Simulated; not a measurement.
# GaH₃+ (doublet): PBE, r2SCAN, PBE0, B3LYP, r2SCANh, wB97M-V, B2PLYP, RPA-PBE over vertical gaps between states and displaced geometries, cc-pVTZ

How well do these functionals follow the top wave-function level for GaH₃+ (doublet) over vertical gaps between states and displaced geometries?

Computed with an electronic-structure code, Gaussian basis. Level: cc-pVTZ, all electrons in the functionals, frozen cores in the correlation of double hybrids and RPA.

The runs, in order: PBE, r2SCAN, PBE0, B3LYP, r2SCANh, wB97M-V, B2PLYP, RPA-PBE, at charge 1, doublet; charge 1, quartet; displaced geometry v1; displaced geometry v2 (not every functional at every point).

16 further runs of the same task are left out: 6 for a known fault of the program, 4 that didn't finish, 6 set aside as unsound or not needed.

### Step 1. The geometry

The geometry is a PBE0/def2-TZVP stationary point (not a proven minimum). No spin-orbit coupling is included. The filled d shell of Ga may be among the frozen orbitals whatever the setting's name suggests; the logs give the count.

4 atoms, charge 1, spin multiplicity 2.

Atoms are counted from 1 here; the program's logs count them from 0.

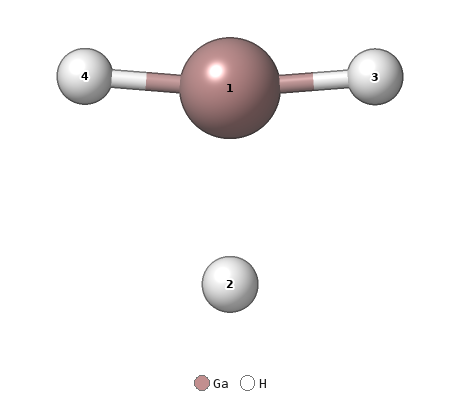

The structure; gallium pink, hydrogen white; atoms are numbered from 1 in the order of the file.

No dispersion term is added; wB97M-V holds VV10 nonlocal correlation. B3LYP takes the VWN-RPA correlation.

The geometry shown and the zero of energy belong to the point charge 1, doublet. The yardstick, UCCSDT(Q), and other wave-function levels (R restricted, U unrestricted, valence and pair active spaces) come from earlier runs.

### Step 2. PBE, charge 1, doublet

Contents of in.yaml:

```yaml
crystal:
  periodic: [false, false, false]
  atoms:
    - {symbol: Ga, position_ang: [0.000000, 0.025333, 0.000000]}
    - {symbol: H, position_ang: [0.000000, -2.047258, 0.000000]}
    - {symbol: H, position_ang: [0.000000, 0.147438, -1.527170]}
    - {symbol: H, position_ang: [0.000000, 0.147438, 1.527170]}
basis:
  gaussian: {orbitals: cc-pVTZ}
total_charge: 1
magnetization: {spin_polarized: true, initial_magnetization: 1}
hamiltonian: {xc: {name: PBE}}
output: {orbitals: {seedname: orbitals}}
```

Started as:

```console
$ dft run in.yaml --threads 1 --pin off --events-out ev --progress --plain --max-ram 2393MiB
```

What it wrote:

```text
Functional definition: PBE
  name "PBE"
  cite "Perdew, Burke & Ernzerhof, Phys. Rev. Lett. 77, 3865 (1996) doi:10.1103/PhysRevLett.77.3865"
  parent pbe
  parameter kappa = 0.804
  parameter beta = 0.06672455060314922
  exchange = pbe_x(kappa = kappa, mu = beta*pi^2/3)
  correlation = pbe_c(beta = beta)
543 factors; their error is unknown
mean field evaluation 1: about -52407.3029 eV, gradient 1.5e1 eV
mean field evaluation 2: about -52407.8113 eV, gradient 1.5e1 eV
mean field evaluation 4: about -52408.5300 eV, gradient 2.9e-1 eV
mean field evaluation 8: about -52408.5231 eV, gradient 1.0e-2 eV
mean field -52408.52313279 eV, -1925.9777013572 hartree, gradient 2.0e-5 eV, S^2 0.751778; 0 other end points of the search recorded, 0 dependent functions left out
reference -52408.52317538 eV, -1925.9777029224 hartree; 17, 16 occupied and 68, 69 virtual orbitals, 543 factors
Total energy: -52408.52317538 eV, -1925.9777029224 hartree
```

Run time: 1.4 s. Hardware: 1 thread of Arm Neoverse V2, shared host.

From the report: ⟨S²⟩ of the determinant 0.752 (pure doublet: 0.75).

### Step 3. PBE, charge 1, quartet

Edit in.yaml of step 2 so:

```diff
@@ -10,3 +10,3 @@
 total_charge: 1
-magnetization: {spin_polarized: true, initial_magnetization: 1}
+magnetization: {spin_polarized: true, initial_magnetization: 3}
 hamiltonian: {xc: {name: PBE}}
```

Launched as before.

What it wrote, shortened:

```text
Functional definition: PBE
  name "PBE"
  cite "Perdew, Burke & Ernzerhof, Phys. Rev. Lett. 77, 3865 (1996) doi:10.1103/PhysRevLett.77.3865"
  parent pbe
[...]
543 factors; their error is unknown
[...]
mean field -52402.82810727 eV, -1925.7684130297 hartree, gradient 1.0e-5 eV, S^2 3.757781; 4 other end points of the search recorded, 0 dependent functions left out
reference -52402.82815465 eV, -1925.7684147709 hartree; 18, 15 occupied and 67, 70 virtual orbitals, 543 factors
Total energy: -52402.82815465 eV, -1925.7684147709 hartree
```

Wall time 3.1 s (1 thread of Arm Neoverse V2, shared host).

From the report: ⟨S²⟩ of the determinant 3.758 (pure quartet: 3.75).

From charge 1, doublet: +5.695 eV.

### Step 4. PBE, displaced geometry v1

Contents of in.yaml:

```yaml
crystal:
  periodic: [false, false, false]
  atoms:
    - {symbol: Ga, position_ang: [0.000130, 0.025231, 0.001232]}
    - {symbol: H, position_ang: [-0.000704, -2.063503, -0.009922]}
    - {symbol: H, position_ang: [0.047260, 0.190503, -1.579705]}
    - {symbol: H, position_ang: [-0.055517, 0.127689, 1.504438]}
basis:
  gaussian: {orbitals: cc-pVTZ}
total_charge: 1
magnetization: {spin_polarized: true, initial_magnetization: 1}
hamiltonian: {xc: {name: PBE}}
output: {orbitals: {seedname: orbitals}}
```

Same command.

What it wrote, shortened:

```text
Functional definition: PBE
  name "PBE"
  cite "Perdew, Burke & Ernzerhof, Phys. Rev. Lett. 77, 3865 (1996) doi:10.1103/PhysRevLett.77.3865"
  parent pbe
[...]
543 factors; their error is unknown
[...]
mean field -52408.49719187 eV, -1925.9767480461 hartree, gradient 3.5e-5 eV, S^2 0.751746; 0 other end points of the search recorded, 0 dependent functions left out
reference -52408.49723498 eV, -1925.9767496302 hartree; 17, 16 occupied and 68, 69 virtual orbitals, 543 factors
Total energy: -52408.49723498 eV, -1925.9767496302 hartree
```

Wall time 1.3 s (1 thread of Arm Neoverse V2, shared host).

From the report: ⟨S²⟩ of the determinant 0.752 (pure doublet: 0.75).

From charge 1, doublet: +0.026 eV.

### Step 5. PBE, displaced geometry v2

Contents of in.yaml:

```yaml
crystal:
  periodic: [false, false, false]
  atoms:
    - {symbol: Ga, position_ang: [0.003578, 0.026649, -0.000508]}
    - {symbol: H, position_ang: [-0.161296, -2.037568, 0.011086]}
    - {symbol: H, position_ang: [-0.084675, 0.124704, -1.524264]}
    - {symbol: H, position_ang: [-0.001567, 0.069435, 1.548290]}
basis:
  gaussian: {orbitals: cc-pVTZ}
total_charge: 1
magnetization: {spin_polarized: true, initial_magnetization: 1}
hamiltonian: {xc: {name: PBE}}
output: {orbitals: {seedname: orbitals}}
```

Launched as before.

What it wrote, shortened:

```text
Functional definition: PBE
  name "PBE"
  cite "Perdew, Burke & Ernzerhof, Phys. Rev. Lett. 77, 3865 (1996) doi:10.1103/PhysRevLett.77.3865"
  parent pbe
[...]
543 factors; their error is unknown
[...]
mean field -52408.51359457 eV, -1925.9773508339 hartree, gradient 2.6e-5 eV, S^2 0.751818; 0 other end points of the search recorded, 0 dependent functions left out
reference -52408.51363771 eV, -1925.9773524195 hartree; 17, 16 occupied and 68, 69 virtual orbitals, 543 factors
Total energy: -52408.51363771 eV, -1925.9773524195 hartree
```

It took 1.2 s on 1 thread of Arm Neoverse V2, shared host.

From the report: ⟨S²⟩ of the determinant 0.752 (pure doublet: 0.75).

From charge 1, doublet: +0.010 eV.

### Step 6. r2SCAN, charge 1, doublet

Contents of in.yaml:

```yaml
crystal:
  periodic: [false, false, false]
  atoms:
    - {symbol: Ga, position_ang: [0.000000, 0.025333, 0.000000]}
    - {symbol: H, position_ang: [0.000000, -2.047258, 0.000000]}
    - {symbol: H, position_ang: [0.000000, 0.147438, -1.527170]}
    - {symbol: H, position_ang: [0.000000, 0.147438, 1.527170]}
basis:
  gaussian: {orbitals: cc-pVTZ}
total_charge: 1
magnetization: {spin_polarized: true, initial_magnetization: 1}
hamiltonian: {xc: {name: r2SCAN}}
```

The command is unchanged.

What it wrote, shortened:

```text
Functional definition: r2SCAN
  name "r2SCAN"
  cite "Furness, Kaplan, Ning, Perdew & Sun, J. Phys. Chem. Lett. 11, 8208 (2020) doi:10.1021/acs.jpclett.0c02405"
  cite "Furness, Kaplan, Ning, Perdew & Sun, J. Phys. Chem. Lett. 11, 9248 (2020) doi:10.1021/acs.jpclett.0c03077"
  parent r2scan
[...]
543 factors; their error is unknown
[...]
mean field -52416.28759850 eV, -1926.2630402092 hartree, gradient 4.5e-5 eV, S^2 0.753287; 0 other end points of the search recorded, 0 dependent functions left out
reference -52416.28761401 eV, -1926.2630407790 hartree; 17, 16 occupied and 68, 69 virtual orbitals, 543 factors
Total energy: -52416.28761401 eV, -1926.2630407790 hartree
```

Run time: 3 s. Hardware: 1 thread of Arm Neoverse V2, shared host.

From the report: ⟨S²⟩ of the determinant 0.753 (pure doublet: 0.75).

### Step 7. r2SCAN, charge 1, quartet

Edit in.yaml of step 6 so:

```diff
@@ -10,3 +10,4 @@
 total_charge: 1
-magnetization: {spin_polarized: true, initial_magnetization: 1}
+magnetization: {spin_polarized: true, initial_magnetization: 3}
 hamiltonian: {xc: {name: r2SCAN}}
+output: {forces: true}
```

Launched as before.

What it wrote:

```text
Functional definition: r2SCAN
  name "r2SCAN"
  cite "Furness, Kaplan, Ning, Perdew & Sun, J. Phys. Chem. Lett. 11, 8208 (2020) doi:10.1021/acs.jpclett.0c02405"
  cite "Furness, Kaplan, Ning, Perdew & Sun, J. Phys. Chem. Lett. 11, 9248 (2020) doi:10.1021/acs.jpclett.0c03077"
  parent r2scan
  parameter k0 = 0.174
  parameter k1 = 0.065
  parameter a1 = 4.9479
  exchange = r2scan_x(k0 = k0, k1 = k1, a1 = a1)
  correlation = r2scan_c
543 factors; their error is unknown
mean field evaluation 1: about -52410.2996 eV, gradient 7.4e0 eV
mean field evaluation 2: about -52410.5103 eV, gradient 5.2e0 eV
mean field evaluation 4: about -52410.5754 eV, gradient 2.5e-1 eV
mean field evaluation 8: about -52410.5666 eV, gradient 1.9e-3 eV
mean field evaluation 16: about -52409.9470 eV, gradient 3.3e-1 eV
mean field evaluation 32: about -52410.5403 eV, gradient 1.4e0 eV
mean field -52410.56655469 eV, -1926.0527957268 hartree, gradient 3.3e-5 eV, S^2 3.762198; 4 other end points of the search recorded, 0 dependent functions left out
the calculation of the forces begins
reference -52410.56657212 eV, -1926.0527963676 hartree; 18, 15 occupied and 67, 70 virtual orbitals, 543 factors
Total energy: -52410.56657212 eV, -1926.0527963676 hartree
Atom 0 at     0.000000     0.025333     0.000000 Å, force    -0.000000    -1.250019    -0.000000 eV/Å
Atom 1 at     0.000000    -2.047258     0.000000 Å, force    -0.000000     0.478292    -0.000000 eV/Å
Atom 2 at     0.000000     0.147438    -1.527170 Å, force     0.000000     0.385864    -1.549691 eV/Å
Atom 3 at     0.000000     0.147438     1.527170 Å, force     0.000000     0.385864     1.549691 eV/Å
Dipole moment:    -0.000000    -0.164442     0.000000 e Å
```

It took 7.5 s on 1 thread of Arm Neoverse V2, shared host.

From the report: ⟨S²⟩ of the determinant 3.762 (pure quartet: 3.75).

From charge 1, doublet: +5.721 eV.

### Step 8. r2SCAN, displaced geometry v1

Contents of in.yaml:

```yaml
crystal:
  periodic: [false, false, false]
  atoms:
    - {symbol: Ga, position_ang: [0.000130, 0.025231, 0.001232]}
    - {symbol: H, position_ang: [-0.000704, -2.063503, -0.009922]}
    - {symbol: H, position_ang: [0.047260, 0.190503, -1.579705]}
    - {symbol: H, position_ang: [-0.055517, 0.127689, 1.504438]}
basis:
  gaussian: {orbitals: cc-pVTZ}
total_charge: 1
magnetization: {spin_polarized: true, initial_magnetization: 1}
hamiltonian: {xc: {name: r2SCAN}}
```

Launched as before.

What it wrote, shortened:

```text
Functional definition: r2SCAN
  name "r2SCAN"
  cite "Furness, Kaplan, Ning, Perdew & Sun, J. Phys. Chem. Lett. 11, 8208 (2020) doi:10.1021/acs.jpclett.0c02405"
  cite "Furness, Kaplan, Ning, Perdew & Sun, J. Phys. Chem. Lett. 11, 9248 (2020) doi:10.1021/acs.jpclett.0c03077"
  parent r2scan
[...]
543 factors; their error is unknown
[...]
mean field -52416.25089379 eV, -1926.2616913358 hartree, gradient 8.2e-5 eV, S^2 0.753235; 0 other end points of the search recorded, 0 dependent functions left out
reference -52416.25090940 eV, -1926.2616919096 hartree; 17, 16 occupied and 68, 69 virtual orbitals, 543 factors
Total energy: -52416.25090940 eV, -1926.2616919096 hartree
```

Run time: 3.3 s. Hardware: 1 thread of Arm Neoverse V2, shared host.

From the report: ⟨S²⟩ of the determinant 0.753 (pure doublet: 0.75).

From charge 1, doublet: +0.037 eV.

### Step 9. r2SCAN, displaced geometry v2

Contents of in.yaml:

```yaml
crystal:
  periodic: [false, false, false]
  atoms:
    - {symbol: Ga, position_ang: [0.003578, 0.026649, -0.000508]}
    - {symbol: H, position_ang: [-0.161296, -2.037568, 0.011086]}
    - {symbol: H, position_ang: [-0.084675, 0.124704, -1.524264]}
    - {symbol: H, position_ang: [-0.001567, 0.069435, 1.548290]}
basis:
  gaussian: {orbitals: cc-pVTZ}
total_charge: 1
magnetization: {spin_polarized: true, initial_magnetization: 1}
hamiltonian: {xc: {name: r2SCAN}}
output: {forces: true}
```

The command is unchanged.

What it wrote:

```text
Functional definition: r2SCAN
  name "r2SCAN"
  cite "Furness, Kaplan, Ning, Perdew & Sun, J. Phys. Chem. Lett. 11, 8208 (2020) doi:10.1021/acs.jpclett.0c02405"
  cite "Furness, Kaplan, Ning, Perdew & Sun, J. Phys. Chem. Lett. 11, 9248 (2020) doi:10.1021/acs.jpclett.0c03077"
  parent r2scan
  parameter k0 = 0.174
  parameter k1 = 0.065
  parameter a1 = 4.9479
  exchange = r2scan_x(k0 = k0, k1 = k1, a1 = a1)
  correlation = r2scan_c
543 factors; their error is unknown
mean field evaluation 1: about -52415.4370 eV, gradient 1.2e1 eV
mean field evaluation 2: about -52415.9601 eV, gradient 9.8e0 eV
mean field evaluation 4: about -52416.2831 eV, gradient 2.3e-1 eV
mean field evaluation 8: about -52416.2748 eV, gradient 8.1e-3 eV
mean field -52416.27476652 eV, -1926.2625686424 hartree, gradient 4.3e-5 eV, S^2 0.753412; 0 other end points of the search recorded, 0 dependent functions left out
the calculation of the forces begins
reference -52416.27478215 eV, -1926.2625692170 hartree; 17, 16 occupied and 68, 69 virtual orbitals, 543 factors
Total energy: -52416.27478215 eV, -1926.2625692170 hartree
Atom 0 at     0.003578     0.026649    -0.000508 Å, force    -0.204589    -0.292186     0.297493 eV/Å
Atom 1 at    -0.161296    -2.037568     0.011086 Å, force     0.021030     0.137813     0.001576 eV/Å
Atom 2 at    -0.084675     0.124704    -1.524264 Å, force     0.093582     0.082634     0.051432 eV/Å
Atom 3 at    -0.001567     0.069435     1.548290 Å, force     0.089978     0.071739    -0.350502 eV/Å
Dipole moment:    -0.000897    -0.199633     0.003153 e Å
```

Wall time 3.7 s (1 thread of Arm Neoverse V2, shared host).

From the report: ⟨S²⟩ of the determinant 0.753 (pure doublet: 0.75).

From charge 1, doublet: +0.013 eV.

### Step 10. PBE0, charge 1, doublet

Contents of in.yaml:

```yaml
crystal:
  periodic: [false, false, false]
  atoms:
    - {symbol: Ga, position_ang: [0.000000, 0.025333, 0.000000]}
    - {symbol: H, position_ang: [0.000000, -2.047258, 0.000000]}
    - {symbol: H, position_ang: [0.000000, 0.147438, -1.527170]}
    - {symbol: H, position_ang: [0.000000, 0.147438, 1.527170]}
basis:
  gaussian: {orbitals: cc-pVTZ}
total_charge: 1
magnetization: {spin_polarized: true, initial_magnetization: 1}
hamiltonian: {xc: {name: PBE0}}
output: {orbitals: {seedname: orbitals}}
```

Same command.

What it wrote, shortened:

```text
Functional definition: PBE0
  name "PBE0"
  cite "Adamo & Barone, J. Chem. Phys. 110, 6158 (1999) doi:10.1063/1.478522"
  cite "Perdew, Burke & Ernzerhof, Phys. Rev. Lett. 77, 3865 (1996) doi:10.1103/PhysRevLett.77.3865"
  parent pbe
[...]
580 factors; their error is unknown
[...]
mean field -52409.69719754 eV, -1926.0208474411 hartree, gradient 1.9e-5 eV, S^2 0.752301; 0 other end points of the search recorded, 0 dependent functions left out
reference -52409.69722929 eV, -1926.0208486075 hartree; 17, 16 occupied and 68, 69 virtual orbitals, 580 factors
Total energy: -52409.69722929 eV, -1926.0208486075 hartree
```

It took 1.4 s on 1 thread of Arm Neoverse V2, shared host.

From the report: ⟨S²⟩ of the determinant 0.752 (pure doublet: 0.75).

### Step 11. PBE0, charge 1, quartet

Edit in.yaml of step 10 so:

```diff
@@ -10,4 +10,4 @@
 total_charge: 1
-magnetization: {spin_polarized: true, initial_magnetization: 1}
+magnetization: {spin_polarized: true, initial_magnetization: 3}
 hamiltonian: {xc: {name: PBE0}}
-output: {orbitals: {seedname: orbitals}}
+output: {forces: true, orbitals: {seedname: orbitals}}
```

Same command.

What it wrote, shortened:

```text
Functional definition: PBE0
  name "PBE0"
  cite "Adamo & Barone, J. Chem. Phys. 110, 6158 (1999) doi:10.1063/1.478522"
  cite "Perdew, Burke & Ernzerhof, Phys. Rev. Lett. 77, 3865 (1996) doi:10.1103/PhysRevLett.77.3865"
  parent pbe
[...]
580 factors; their error is unknown
[...]
mean field -52403.86498658 eV, -1925.8065176412 hartree, gradient 1.2e-5 eV, S^2 3.763735; 1 other end points of the search recorded, 0 dependent functions left out
[...]
Total energy: -52403.86502195 eV, -1925.8065189412 hartree
Atom 0 at     0.000000     0.025333     0.000000 Å, force     0.000000    -1.125173    -0.000000 eV/Å
Atom 1 at     0.000000    -2.047258     0.000000 Å, force     0.000000     0.349568    -0.000000 eV/Å
Atom 2 at     0.000000     0.147438    -1.527170 Å, force    -0.000000     0.387802    -1.624036 eV/Å
Atom 3 at     0.000000     0.147438     1.527170 Å, force    -0.000000     0.387802     1.624036 eV/Å
Dipole moment:    -0.000000    -0.169527     0.000000 e Å
```

Run time: 2 s. Hardware: 1 thread of Arm Neoverse V2, shared host.

From the report: ⟨S²⟩ of the determinant 3.764 (pure quartet: 3.75).

From charge 1, doublet: +5.832 eV.

### Step 12. PBE0, displaced geometry v1

Contents of in.yaml:

```yaml
crystal:
  periodic: [false, false, false]
  atoms:
    - {symbol: Ga, position_ang: [0.000130, 0.025231, 0.001232]}
    - {symbol: H, position_ang: [-0.000704, -2.063503, -0.009922]}
    - {symbol: H, position_ang: [0.047260, 0.190503, -1.579705]}
    - {symbol: H, position_ang: [-0.055517, 0.127689, 1.504438]}
basis:
  gaussian: {orbitals: cc-pVTZ}
total_charge: 1
magnetization: {spin_polarized: true, initial_magnetization: 1}
hamiltonian: {xc: {name: PBE0}}
output: {orbitals: {seedname: orbitals}}
```

Same command.

What it wrote, shortened:

```text
Functional definition: PBE0
  name "PBE0"
  cite "Adamo & Barone, J. Chem. Phys. 110, 6158 (1999) doi:10.1063/1.478522"
  cite "Perdew, Burke & Ernzerhof, Phys. Rev. Lett. 77, 3865 (1996) doi:10.1103/PhysRevLett.77.3865"
  parent pbe
[...]
580 factors; their error is unknown
[...]
mean field -52409.66556959 eV, -1926.0196851351 hartree, gradient 1.2e-5 eV, S^2 0.752258; 0 other end points of the search recorded, 0 dependent functions left out
reference -52409.66560166 eV, -1926.0196863139 hartree; 17, 16 occupied and 68, 69 virtual orbitals, 580 factors
Total energy: -52409.66560166 eV, -1926.0196863139 hartree
```

Run time: 1.5 s. Hardware: 1 thread of Arm Neoverse V2, shared host.

From the report: ⟨S²⟩ of the determinant 0.752 (pure doublet: 0.75).

From charge 1, doublet: +0.032 eV.

Orbitals, density, ELF and potential are computed afterwards from the orbital file.

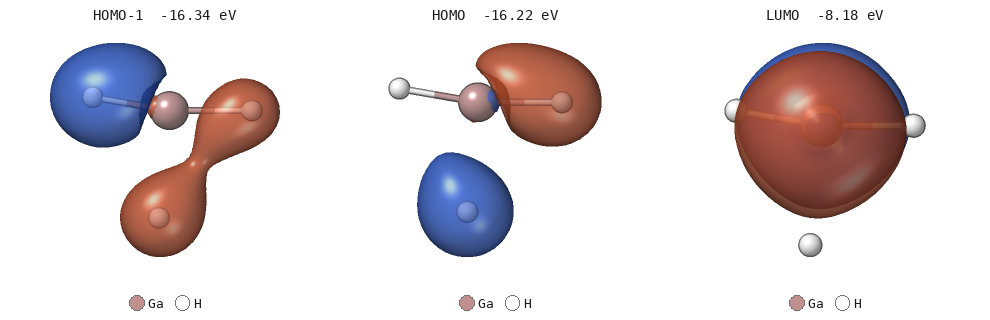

PBE0/cc-pVTZ orbitals (alpha spin) near the gap, drawn at the value that encloses 70 % of each; the two colours are the two signs.

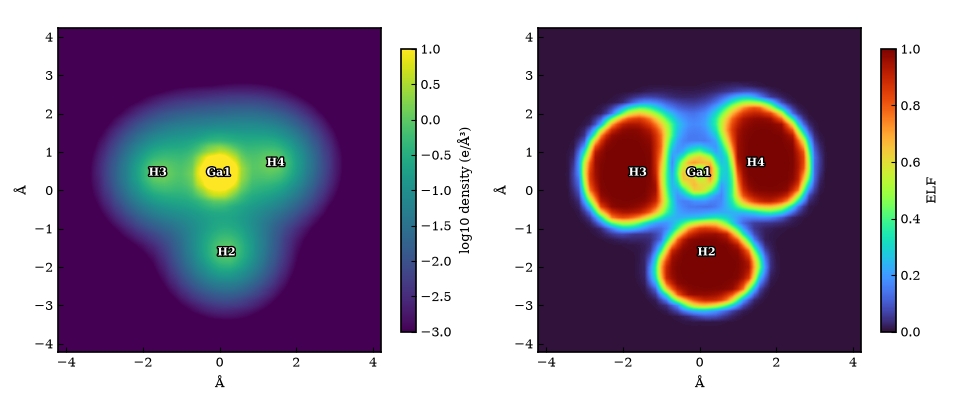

Density (left) and ELF (right) in a plane through or near 4 of the atoms.

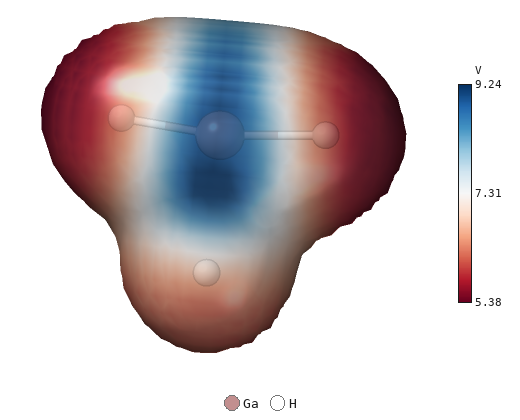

The potential that a unit positive charge feels on the 0.002 e/bohr³ surface, from 5.38 to 9.24 V.

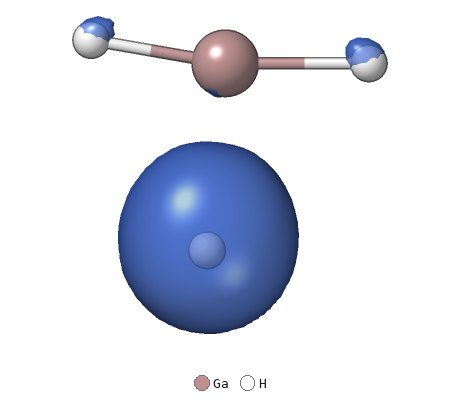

Spin density at ±0.04 e/Å³ (alpha excess blue, beta excess red).

### Step 13. PBE0, displaced geometry v2

Contents of in.yaml:

```yaml
crystal:
  periodic: [false, false, false]
  atoms:
    - {symbol: Ga, position_ang: [0.003578, 0.026649, -0.000508]}
    - {symbol: H, position_ang: [-0.161296, -2.037568, 0.011086]}
    - {symbol: H, position_ang: [-0.084675, 0.124704, -1.524264]}
    - {symbol: H, position_ang: [-0.001567, 0.069435, 1.548290]}
basis:
  gaussian: {orbitals: cc-pVTZ}
total_charge: 1
magnetization: {spin_polarized: true, initial_magnetization: 1}
hamiltonian: {xc: {name: PBE0}}
output: {forces: true, orbitals: {seedname: orbitals}}
```

The command is unchanged.

What it wrote, shortened:

```text
Functional definition: PBE0
  name "PBE0"
  cite "Adamo & Barone, J. Chem. Phys. 110, 6158 (1999) doi:10.1063/1.478522"
  cite "Perdew, Burke & Ernzerhof, Phys. Rev. Lett. 77, 3865 (1996) doi:10.1103/PhysRevLett.77.3865"
  parent pbe
[...]
580 factors; their error is unknown
[...]
mean field -52409.68541435 eV, -1926.0204144168 hartree, gradient 7.1e-5 eV, S^2 0.752348; 0 other end points of the search recorded, 0 dependent functions left out
[...]
Total energy: -52409.68544646 eV, -1926.0204155967 hartree
Atom 0 at     0.003578     0.026649    -0.000508 Å, force    -0.182021    -0.110887     0.315381 eV/Å
Atom 1 at    -0.161296    -2.037568     0.011086 Å, force     0.006009    -0.045650    -0.003164 eV/Å
Atom 2 at    -0.084675     0.124704    -1.524264 Å, force     0.087059     0.081618    -0.036773 eV/Å
Atom 3 at    -0.001567     0.069435     1.548290 Å, force     0.088953     0.074918    -0.275444 eV/Å
Dipole moment:    -0.000334    -0.206196     0.001825 e Å
```

It took 1.7 s on 1 thread of Arm Neoverse V2, shared host.

From the report: ⟨S²⟩ of the determinant 0.752 (pure doublet: 0.75).

From charge 1, doublet: +0.012 eV.

### Step 14. B3LYP, charge 1, doublet

Contents of in.yaml:

```yaml
crystal:
  periodic: [false, false, false]
  atoms:
    - {symbol: Ga, position_ang: [0.000000, 0.025333, 0.000000]}
    - {symbol: H, position_ang: [0.000000, -2.047258, 0.000000]}
    - {symbol: H, position_ang: [0.000000, 0.147438, -1.527170]}
    - {symbol: H, position_ang: [0.000000, 0.147438, 1.527170]}
basis:
  gaussian: {orbitals: cc-pVTZ}
total_charge: 1
magnetization: {spin_polarized: true, initial_magnetization: 1}
hamiltonian: {xc: {name: B3LYP}}
```

Same command.

What it wrote, shortened:

```text
Functional definition: B3LYP
  name "B3LYP"
  cite "Stephens, Devlin, Chabalowski & Frisch, J. Phys. Chem. 98, 11623 (1994) doi:10.1021/j100096a001"
  cite "Becke, Phys. Rev. A 38, 3098 (1988) doi:10.1103/PhysRevA.38.3098"
  cite "Lee, Yang & Parr, Phys. Rev. B 37, 785 (1988) doi:10.1103/PhysRevB.37.785"
  cite "Vosko, Wilk & Nusair, Can. J. Phys. 58, 1200 (1980) doi:10.1139/p80-159"
[...]
572 factors; their error is unknown
[...]
mean field -52418.18042997 eV, -1926.3326004826 hartree, gradient 1.8e-5 eV, S^2 0.752152; 0 other end points of the search recorded, 0 dependent functions left out
reference -52418.18065061 eV, -1926.3326085911 hartree; 17, 16 occupied and 68, 69 virtual orbitals, 572 factors
Total energy: -52418.18065061 eV, -1926.3326085911 hartree
```

Wall time 1.6 s (1 thread of Arm Neoverse V2, shared host).

From the report: ⟨S²⟩ of the determinant 0.752 (pure doublet: 0.75).

[end of part 1 of 3]
